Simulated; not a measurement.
**AlC (quartet): one geometry, many settings at distance Al1–C2 = 2.688 Å**

What do other methods and options give for AlC (quartet) at this geometry, and how long do they take?

The runs use an electronic-structure code, Gaussian basis; the settings change from run to run.

23 further runs of the same task are left out: 16 that didn't finish, 7 set aside as unsound or not needed.

### 1 The geometry

The geometry derives from a PBE0/def2-TZVP stationary point (not a proven minimum). One bond is set to the value named and the two fragments are kept rigid.

2 atoms, charge 0, spin multiplicity 4.

Atoms are counted from 1 here; the program's logs count them from 0.

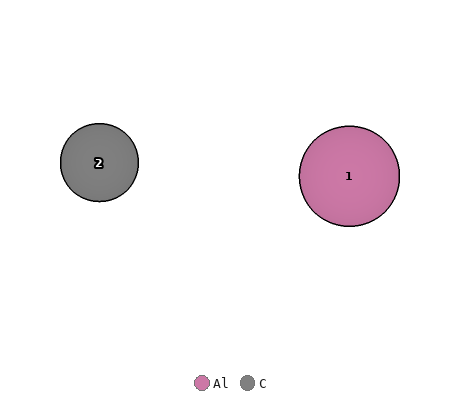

The geometry (aluminium pink, carbon grey); atoms are numbered from 1 in the order of the file.

### 2 BCCD(T)/cc-pVDZ

Input file in.yaml:

```yaml
crystal:
  periodic: [false, false, false]
  atoms:
    - {symbol: Al, position_ang: [0.000000, 0.000000, 0.000000]}
    - {symbol: C, position_ang: [0.000000, 0.000000, 2.688000]}
basis:
  gaussian: {orbitals: cc-pVDZ}
magnetization: {spin_polarized: true, initial_magnetization: 3}
hamiltonian: {xc: {name: B3LYP}}
correlation: {method: bccd_t, electrons: outside_noble_gas}
scf: {lower_state_search: off}
```

Command:

```console
$ dft run in.yaml --threads 1 --pin off --events-out ev --progress --plain --max-ram 2393MiB
```

The log of the run:

```text
Functional definition: B3LYP
  name "B3LYP"
  cite "Stephens, Devlin, Chabalowski & Frisch, J. Phys. Chem. 98, 11623 (1994) doi:10.1021/j100096a001"
  cite "Becke, Phys. Rev. A 38, 3098 (1988) doi:10.1103/PhysRevA.38.3098"
  cite "Lee, Yang & Parr, Phys. Rev. B 37, 785 (1988) doi:10.1103/PhysRevB.37.785"
  cite "Vosko, Wilk & Nusair, Can. J. Phys. 58, 1200 (1980) doi:10.1139/p80-159"
  parameter a0 = 0.2
  parameter ax = 0.72
  parameter ac = 0.81
  exchange = (1 - a0 - ax)*slater_x + ax*b88_x + a0*exact_x
  correlation = (1 - ac)*vwn_rpa_c + ac*lyp_c
these checks for a lower state are left out or cut short: stability, starts, cluster_reference, orbital_swaps, neighbouring_geometries, increment
315 factors; integrals over basis functions are off by at most 6.2e-4 eV
mean field evaluation 1: about -7624.0081 eV, gradient 1.9e1 eV
mean field evaluation 2: about -7624.0292 eV, gradient 1.9e1 eV
mean field evaluation 4: about -7627.5626 eV, gradient 2.5e0 eV
mean field evaluation 8: about -7627.6910 eV, gradient 1.8e-1 eV
mean field evaluation 16: about -7627.6913 eV, gradient 8.5e-5 eV
mean field -7627.69125875 eV, -280.3124835242 hartree, gradient 1.4e-6 eV, S^2 3.753493; 0 other end points of the search recorded, 0 dependent functions left out
6 core orbitals not correlated: weight in the atoms' cores, before any rotation towards them, 1.000 or more for the frozen orbitals, at most 0.000 for the correlated occupied ones
reference -7607.95375548 eV, -279.5871436574 hartree; 5, 2 occupied and 21, 24 virtual orbitals, 315 factors
second order -3.29623184 eV of doubles, -0.26148183 eV of singles
cycle   1  -3.86590377 eV  change   -3.2e-1 eV  update   1.1e-1
cycle   2  -4.04867760 eV  change   -1.8e-1 eV  update   5.2e-2
cycle   3  -4.15665000 eV  change   -1.1e-1 eV  update   2.0e-2
cycle   4  -4.16132907 eV  change   -4.7e-3 eV  update   6.0e-3
cycle   5  -4.16217682 eV  change   -8.5e-4 eV  update   3.5e-3
cycle   6  -4.16280252 eV  change   -6.3e-4 eV  update   2.1e-3
cycle   7  -4.16303279 eV  change   -2.3e-4 eV  update   1.2e-3
cycle   8  -4.16320818 eV  change   -1.8e-4 eV  update   4.8e-4
cycle   9  -4.16325055 eV  change   -4.2e-5 eV  update   2.4e-4
cycle  10  -4.16322754 eV  change    2.3e-5 eV  update   1.2e-4
cycle  11  -4.16325808 eV  change   -3.1e-5 eV  update   5.3e-5
cycle  12  -4.16325693 eV  change    1.1e-6 eV  update   2.2e-5
cycle  13  -4.16326132 eV  change   -4.4e-6 eV  update   9.1e-6
cycle  14  -4.16325824 eV  change    3.1e-6 eV  update   4.1e-6
perturbative correction -0.15808000 eV, -0.0058093327 hartree
Total energy: -7612.27509371 eV, -279.7459499086 hartree
Checks for a lower state left out: stability, starts, cluster_reference, orbital_swaps, neighbouring_geometries, increment
```

Wall time 1.4 s (1 thread of Arm Neoverse N1, shared host).

From the report: ⟨S²⟩ of the determinant 3.753 (pure quartet: 3.75); correlation -4.3213 eV; largest double amplitude 0.08.

### 3 CCSD on UHF/cc-pVDZ

Input file in.yaml:

```yaml
crystal:
  periodic: [false, false, false]
  atoms:
    - {symbol: Al, position_ang: [0.000000, 0.000000, 0.000000]}
    - {symbol: C, position_ang: [0.000000, 0.000000, 2.688000]}
basis:
  gaussian: {orbitals: cc-pVDZ, fitting: {mean_field: def2-universal-jkfit}}
magnetization: {spin_polarized: true, initial_magnetization: 3}
correlation: {method: ccsd, electrons: all, diis_vectors: 4}
accuracy: high
scf: {lower_state_search: off}
```

The command is unchanged.

The log of the run:

```text
Functional definition: HF
  name "HF"
  cite "Fock, Z. Phys. 61, 126 (1930) doi:10.1007/BF01340294"
  parent pbe
  exchange = exact_x
  correlation = 0
these checks for a lower state are left out or cut short: stability, starts, cluster_reference, orbital_swaps, neighbouring_geometries, increment
203 factors; integrals over basis functions are off by at most 5.1e-2 eV
mean field evaluation 1: about -7607.0677 eV, gradient 1.0e1 eV
mean field evaluation 2: about -7608.1564 eV, gradient 4.5e0 eV
mean field evaluation 4: about -7608.4246 eV, gradient 8.0e-1 eV
mean field evaluation 8: about -7608.4643 eV, gradient 1.5e-6 eV
mean field -7608.46426484 eV, -279.6059045306 hartree, gradient 1.4e-8 eV, S^2 3.767783; 0 other end points of the search recorded, 0 dependent functions left out
reference -7608.46426484 eV, -279.6059045306 hartree; 11, 8 occupied and 21, 24 virtual orbitals, 203 factors
second order -2.97670695 eV of doubles, -0.00000000 eV of singles
cycle   1  -3.54580457 eV  change   -5.7e-1 eV  update   8.6e-2
cycle   2  -3.81030213 eV  change   -2.6e-1 eV  update   4.0e-2
cycle   3  -3.86356781 eV  change   -5.3e-2 eV  update   2.5e-2
cycle   4  -3.87154019 eV  change   -8.0e-3 eV  update   1.5e-2
cycle   5  -3.88086057 eV  change   -9.3e-3 eV  update   8.1e-3
cycle   6  -3.88186212 eV  change   -1.0e-3 eV  update   3.0e-3
cycle   7  -3.88232343 eV  change   -4.6e-4 eV  update   1.2e-3
cycle   8  -3.88267725 eV  change   -3.5e-4 eV  update   6.0e-4
cycle   9  -3.88281824 eV  change   -1.4e-4 eV  update   2.8e-4
cycle  10  -3.88287481 eV  change   -5.7e-5 eV  update   1.4e-4
cycle  11  -3.88288285 eV  change   -8.0e-6 eV  update   7.3e-5
cycle  12  -3.88289514 eV  change   -1.2e-5 eV  update   3.9e-5
cycle  13  -3.88289639 eV  change   -1.2e-6 eV  update   1.4e-5
cycle  14  -3.88289931 eV  change   -2.9e-6 eV  update   6.4e-6
cycle  15  -3.88289791 eV  change    1.4e-6 eV  update   3.8e-6
cycle  16  -3.88289670 eV  change    1.2e-6 eV  update   1.9e-6
cycle  17  -3.88289603 eV  change    6.8e-7 eV  update   8.5e-7
cycle  18  -3.88289559 eV  change    4.4e-7 eV  update   4.5e-7
cycle  19  -3.88289558 eV  change    5.9e-9 eV  update   2.1e-7
cycle  20  -3.88289561 eV  change   -2.5e-8 eV  update   8.3e-8
cycle  21  -3.88289566 eV  change   -5.2e-8 eV  update   4.4e-8
cycle  22  -3.88289568 eV  change   -1.7e-8 eV  update   3.0e-8
cycle  23  -3.88289559 eV  change    8.3e-8 eV  update   4.8e-8
cycle  24  -3.88289556 eV  change    3.1e-8 eV  update   1.8e-8
cycle  25  -3.88289555 eV  change    1.3e-8 eV  update   8.4e-9
cycle  26  -3.88289554 eV  change    3.4e-9 eV  update   4.1e-9
cycle  27  -3.88289554 eV  change    2.1e-9 eV  update   2.2e-9
cycle  28  -3.88289554 eV  change   7.1e-10 eV  update   1.4e-9
cycle  29  -3.88289554 eV  change   9.7e-10 eV  update  8.2e-10
Total energy: -7612.34716038 eV, -279.7485983097 hartree
Checks for a lower state left out: stability, starts, cluster_reference, orbital_swaps, neighbouring_geometries, increment
```

It took 1.3 s on 1 thread of Arm Neoverse N1, shared host.

From the report: ⟨S²⟩ of the determinant 3.768 (pure quartet: 3.75); correlation -3.8829 eV; T1 0.028; largest double amplitude 0.08.

### 4 CCSD/cc-pVDZ

Edit in.yaml of step 3 so:

```diff
@@ -8,4 +8,4 @@
 magnetization: {spin_polarized: true, initial_magnetization: 3}
-correlation: {method: ccsd, electrons: all, diis_vectors: 4}
-accuracy: high
-scf: {lower_state_search: off}
+hamiltonian: {xc: {name: PBE}}
+correlation: {method: ccsd, electrons: valence}
+scf: {lower_state_search: full}
```

Same command.

The log of the run:

```text
Functional definition: PBE
  name "PBE"
  cite "Perdew, Burke & Ernzerhof, Phys. Rev. Lett. 77, 3865 (1996) doi:10.1103/PhysRevLett.77.3865"
  parent pbe
  parameter kappa = 0.804
  parameter beta = 0.06672455060314922
  exchange = pbe_x(kappa = kappa, mu = beta*pi^2/3)
  correlation = pbe_c(beta = beta)
203 factors; integrals over basis functions are off by at most 5.1e-2 eV
mean field evaluation 1: about -7617.0625 eV, gradient 2.3e1 eV
mean field evaluation 2: about -7617.0623 eV, gradient 2.3e1 eV
mean field evaluation 4: about -7621.9262 eV, gradient 2.6e0 eV
mean field evaluation 8: about -7622.0384 eV, gradient 7.8e-2 eV
mean field evaluation 16: about -7622.0388 eV, gradient 1.6e-5 eV
mean field evaluation 32: about -7619.3660 eV, gradient 4.9e0 eV
mean field evaluation 64: about -7595.2177 eV, gradient 2.6e1 eV
mean field evaluation 96: about -7622.0387 eV, gradient 7.0e-2 eV
mean field evaluation 128: about -7621.9838 eV, gradient 2.3e0 eV
mean field -7622.03877369 eV, -280.1047585295 hartree, gradient 8.0e-7 eV, S^2 3.751911; 8 other end points of the search recorded, 0 dependent functions left out
6 core orbitals not correlated: weight in the atoms' cores, before any rotation towards them, 1.000 or more for the frozen orbitals, at most 0.000 for the correlated occupied ones
reference -7607.68288928 eV, -279.5771895084 hartree; 5, 2 occupied and 21, 24 virtual orbitals, 203 factors
second order -3.47260253 eV of doubles, -0.41046157 eV of singles
cycle   1  -4.01441676 eV  change   -1.5e-1 eV  update   1.3e-1
cycle   2  -4.24619102 eV  change   -2.3e-1 eV  update   6.7e-2
cycle   3  -4.36160486 eV  change   -1.2e-1 eV  update   1.9e-2
cycle   4  -4.37096815 eV  change   -9.4e-3 eV  update   8.8e-3
cycle   5  -4.37711255 eV  change   -6.1e-3 eV  update   5.6e-3
cycle   6  -4.38059796 eV  change   -3.5e-3 eV  update   3.2e-3
cycle   7  -4.38223918 eV  change   -1.6e-3 eV  update   1.2e-3
cycle   8  -4.38251225 eV  change   -2.7e-4 eV  update   3.8e-4
cycle   9  -4.38250603 eV  change    6.2e-6 eV  update   1.8e-4
cycle  10  -4.38249165 eV  change    1.4e-5 eV  update   8.2e-5
cycle  11  -4.38248719 eV  change    4.5e-6 eV  update   3.5e-5
cycle  12  -4.38248685 eV  change    3.4e-7 eV  update   1.4e-5
cycle  13  -4.38249097 eV  change   -4.1e-6 eV  update   5.7e-6
Total energy: -7612.06538025 eV, -279.7382430808 hartree
```

Wall time 4.5 s (1 thread of Arm Neoverse N1, shared host).

From the report: ⟨S²⟩ of the determinant 3.752 (pure quartet: 3.75); correlation -4.3825 eV; T1 0.050; largest double amplitude 0.08. The orbitals are Kohn-Sham ones, so correlation energy and T1 don't compare with those on Hartree-Fock orbitals.

### 5 CCSDT on UHF/aug-cc-pVDZ

Input file in.yaml:

```yaml
crystal:
  periodic: [false, false, false]
  atoms:
    - {symbol: Al, position_ang: [0.000000, 0.000000, 0.000000]}
    - {symbol: C, position_ang: [0.000000, 0.000000, 2.688000]}
basis:
  gaussian: {orbitals: aug-cc-pVDZ}
magnetization: {spin_polarized: true, initial_magnetization: 3}
correlation: {method: ccsdt, electrons: outside_noble_gas, diis_vectors: 4}
```

Same command.

The log of the run:

```text
Functional definition: HF
  name "HF"
  cite "Fock, Z. Phys. 61, 126 (1930) doi:10.1007/BF01340294"
  parent pbe
  exchange = exact_x
  correlation = 0
836 factors; integrals over basis functions are off by at most 1.9e-7 eV
mean field evaluation 1: about -7606.9528 eV, gradient 1.2e1 eV
mean field evaluation 2: about -7606.9541 eV, gradient 1.2e1 eV
mean field evaluation 4: about -7608.4812 eV, gradient 1.6e0 eV
mean field evaluation 8: about -7608.5800 eV, gradient 1.7e-1 eV
mean field evaluation 16: about -7606.9528 eV, gradient 1.2e1 eV
mean field evaluation 32: about -7607.5187 eV, gradient 4.6e0 eV
mean field evaluation 64: about -7607.0384 eV, gradient 2.1e-2 eV
mean field evaluation 96: about -7606.3579 eV, gradient 5.0e0 eV
mean field evaluation 128: about -7608.0330 eV, gradient 1.9e0 eV
mean field evaluation 160: about -7608.0175 eV, gradient 1.8e0 eV
mean field evaluation 192: about -7607.8515 eV, gradient 1.5e0 eV
mean field evaluation 224: about -7603.6836 eV, gradient 6.5e0 eV
mean field evaluation 256: about -7607.0483 eV, gradient 1.1e-1 eV
mean field evaluation 288: about -7600.4949 eV, gradient 1.3e1 eV
mean field -7608.58193659 eV, -279.6102288875 hartree, gradient 2.1e-6 eV, S^2 3.769728; 8 other end points of the search recorded, 0 dependent functions left out
determinant -7608.58193659 eV, -279.6102288875 hartree, with singles and doubles -7612.50633176 eV, -279.7544477500 hartree
determinant -7607.04977352 eV, -279.5539229332 hartree, with singles and doubles -7610.57308492 eV, -279.6834022390 hartree
determinant -7606.98953352 eV, -279.5517091541 hartree, with singles and doubles -7610.58088251 eV, -279.6836887953 hartree
6 core orbitals not correlated: weight in the atoms' cores, before any rotation towards them, 1.000 or more for the frozen orbitals, at most 0.000 for the correlated occupied ones
reference -7608.58193659 eV, -279.6102288875 hartree; 5, 2 occupied and 39, 42 virtual orbitals, 836 factors
second order -2.99770120 eV of doubles, -0.00000000 eV of singles
cycle   1  -3.58770588 eV  change   -5.9e-1 eV  update   9.5e-2
cycle   2  -3.90745936 eV  change   -3.2e-1 eV  update   5.0e-2
cycle   3  -4.07992805 eV  change   -1.7e-1 eV  update   3.9e-2
cycle   4  -4.09753598 eV  change   -1.8e-2 eV  update   2.0e-2
cycle   5  -4.11290612 eV  change   -1.5e-2 eV  update   1.6e-2
cycle   6  -4.12300227 eV  change   -1.0e-2 eV  update   8.9e-3
cycle   7  -4.12826022 eV  change   -5.3e-3 eV  update   5.2e-3
cycle   8  -4.13050059 eV  change   -2.2e-3 eV  update   3.5e-3
cycle   9  -4.13176774 eV  change   -1.3e-3 eV  update   1.6e-3
cycle  10  -4.13255556 eV  change   -7.9e-4 eV  update   1.1e-3
cycle  11  -4.13322274 eV  change   -6.7e-4 eV  update   7.0e-4
cycle  12  -4.13350948 eV  change   -2.9e-4 eV  update   3.9e-4
cycle  13  -4.13375532 eV  change   -2.5e-4 eV  update   2.9e-4
cycle  14  -4.13391069 eV  change   -1.6e-4 eV  update   2.2e-4
cycle  15  -4.13407097 eV  change   -1.6e-4 eV  update   1.7e-4
cycle  16  -4.13418296 eV  change   -1.1e-4 eV  update   1.3e-4
cycle  17  -4.13427662 eV  change   -9.4e-5 eV  update   8.7e-5
cycle  18  -4.13432839 eV  change   -5.2e-5 eV  update   6.4e-5
cycle  19  -4.13434654 eV  change   -1.8e-5 eV  update   4.6e-5
cycle  20  -4.13435059 eV  change   -4.0e-6 eV  update   2.5e-5
cycle  21  -4.13435405 eV  change   -3.5e-6 eV  update   2.0e-5
cycle  22  -4.13435434 eV  change   -2.9e-7 eV  update   1.4e-5
cycle  23  -4.13435665 eV  change   -2.3e-6 eV  update   7.6e-6
cycle  24  -4.13436144 eV  change   -4.8e-6 eV  update   5.5e-6
cycle  25  -4.13436429 eV  change   -2.8e-6 eV  update   5.0e-6
cycle  26  -4.13436756 eV  change   -3.3e-6 eV  update   3.5e-6
cycle  27  -4.13436982 eV  change   -2.3e-6 eV  update   2.5e-6
cycle  28  -4.13437115 eV  change   -1.3e-6 eV  update   1.8e-6
cycle  29  -4.13437163 eV  change   -4.8e-7 eV  update   1.4e-6
cycle  30  -4.13437203 eV  change   -4.0e-7 eV  update   8.3e-7
cycle  31  -4.13437217 eV  change   -1.4e-7 eV  update   5.3e-7
cycle  32  -4.13437235 eV  change   -1.8e-7 eV  update   4.4e-7
Total energy: -7612.71630894 eV, -279.7621642690 hartree
```

It took 30 s on 1 thread of Arm Neoverse N1, shared host.

From the report: ⟨S²⟩ of the determinant 3.770 (pure quartet: 3.75); correlation -4.1344 eV; T1 0.053; largest double amplitude 0.06.

### 6 CCSDT on UHF/cc-pVDZ

Input file in.yaml:

```yaml
crystal:
  periodic: [false, false, false]
  atoms:
    - {symbol: Al, position_ang: [0.000000, 0.000000, 0.000000]}
    - {symbol: C, position_ang: [0.000000, 0.000000, 2.688000]}
basis:
  gaussian: {orbitals: cc-pVDZ}
magnetization: {spin_polarized: true, initial_magnetization: 3}
correlation: {method: ccsdt, electrons: all}
```

Launched as before.

The log of the run:

```text
Functional definition: HF
  name "HF"
  cite "Fock, Z. Phys. 61, 126 (1930) doi:10.1007/BF01340294"
  parent pbe
  exchange = exact_x
  correlation = 0
574 factors; integrals over basis functions are off by at most 1.2e-7 eV
mean field evaluation 1: about -7607.0673 eV, gradient 1.0e1 eV
mean field evaluation 2: about -7607.0682 eV, gradient 1.0e1 eV
mean field evaluation 4: about -7608.3645 eV, gradient 1.5e0 eV
mean field evaluation 8: about -7608.4639 eV, gradient 1.3e-1 eV
mean field evaluation 16: about -7608.4246 eV, gradient 8.0e-1 eV
mean field evaluation 32: about -7608.4405 eV, gradient 8.5e-1 eV
mean field evaluation 64: about -7606.9817 eV, gradient 7.9e-1 eV
mean field evaluation 96: about -7607.9111 eV, gradient 1.8e0 eV
mean field evaluation 128: about -7607.8538 eV, gradient 2.0e0 eV
mean field evaluation 160: about -7607.7755 eV, gradient 1.3e0 eV
mean field evaluation 192: about -7607.6539 eV, gradient 1.1e0 eV
mean field evaluation 224: about -7602.8463 eV, gradient 4.0e-1 eV
mean field evaluation 256: about -7606.9426 eV, gradient 6.4e-3 eV
mean field evaluation 288: about -7606.9929 eV, gradient 5.6e-3 eV
mean field -7608.46505124 eV, -279.6059334303 hartree, gradient 6.0e-6 eV, S^2 3.767776; 10 other end points of the search recorded, 0 dependent functions left out
determinant -7608.46505124 eV, -279.6059334303 hartree, with singles and doubles -7612.34531370 eV, -279.7485304455 hartree
determinant -7606.99295051 eV, -279.5518347261 hartree, with singles and doubles -7610.54101901 eV, -279.6822238388 hartree
determinant -7606.94261324 eV, -279.5499848657 hartree, with singles and doubles -7610.54701858 eV, -279.6824443186 hartree
determinant -7605.70014553 eV, -279.5043250196 hartree, with singles and doubles -7609.35521537 eV, -279.6386463585 hartree
reference -7608.46505124 eV, -279.6059334303 hartree; 11, 8 occupied and 21, 24 virtual orbitals, 574 factors
second order -2.97626349 eV of doubles, -0.00000000 eV of singles
cycle   1  -3.54540698 eV  change   -5.7e-1 eV  update   9.2e-2
cycle   2  -3.84101761 eV  change   -3.0e-1 eV  update   5.0e-2
cycle   3  -4.00159391 eV  change   -1.6e-1 eV  update   4.1e-2
cycle   4  -4.02910523 eV  change   -2.8e-2 eV  update   2.2e-2
cycle   5  -4.05231150 eV  change   -2.3e-2 eV  update   1.7e-2
cycle   6  -4.07462532 eV  change   -2.2e-2 eV  update   1.0e-2
cycle   7  -4.07544467 eV  change   -8.2e-4 eV  update   5.1e-3
cycle   8  -4.07739765 eV  change   -2.0e-3 eV  update   3.5e-3
cycle   9  -4.07925782 eV  change   -1.9e-3 eV  update   1.7e-3
cycle  10  -4.07785949 eV  change    1.4e-3 eV  update   1.0e-3
cycle  11  -4.07791473 eV  change   -5.5e-5 eV  update   5.6e-4
cycle  12  -4.07812545 eV  change   -2.1e-4 eV  update   2.0e-4
cycle  13  -4.07826211 eV  change   -1.4e-4 eV  update   1.3e-4
cycle  14  -4.07837391 eV  change   -1.1e-4 eV  update   1.1e-4
cycle  15  -4.07838248 eV  change   -8.6e-6 eV  update   5.0e-5
cycle  16  -4.07835769 eV  change    2.5e-5 eV  update   2.4e-5
cycle  17  -4.07835086 eV  change    6.8e-6 eV  update   2.3e-5
cycle  18  -4.07835168 eV  change   -8.2e-7 eV  update   8.9e-6
cycle  19  -4.07835778 eV  change   -6.1e-6 eV  update   4.6e-6
cycle  20  -4.07836333 eV  change   -5.6e-6 eV  update   3.4e-6
cycle  21  -4.07836525 eV  change   -1.9e-6 eV  update   1.8e-6
Total energy: -7612.54341649 eV, -279.7558105889 hartree
```

It took 33 s on 1 thread of Arm Neoverse N1, shared host; peak memory 0.27 GiB.

From the report: ⟨S²⟩ of the determinant 3.768 (pure quartet: 3.75); correlation -4.0784 eV; T1 0.037; largest double amplitude 0.09.

### 7 The runs in one table

Where basis and cores are those of an earlier FCI/cc-pVDZ run (-7612.4016 eV), and the state is the same kind, the miss against it is given.

| level | correlated | functions | energy (eV) | from FCI (meV) | time |
| --- | --- | --- | --- | --- | --- |
| BCCD(T)/cc-pVDZ (on B3LYP orbitals) | outside noble gas | 32 | -7612.2751 | 126.5 | 1.4 s |
| CCSD on UHF/cc-pVDZ | all | 32 | -7612.3472 |  | 1.3 s |
| CCSD/cc-pVDZ (on PBE orbitals) | valence | 32 | -7612.0654 | 336.2 | 4.5 s |
| CCSDT on UHF/aug-cc-pVDZ | outside noble gas | 50 | -7612.7163 |  | 30 s |
| CCSDT on UHF/cc-pVDZ | all | 32 | -7612.5434 |  | 33 s |

### 8 What came out

| quantity | value |
| --- | --- |
| runs | 5 |
| quickest | CCSD on UHF/cc-pVDZ, 1.3 s |
| slowest | CCSDT on UHF/cc-pVDZ, 33 s |

**Reading.** Total energies in different bases, with other cores or another treatment of relativity can't be set against each other. CCSDT on UHF/cc-pVDZ took 25 times as long as CCSD on UHF/cc-pVDZ; the jobs differ in more than the method. Among the correlated runs with a miss given, it spans +127 to +336 meV. Cores frozen from Kohn-Sham orbitals shift the total energy.
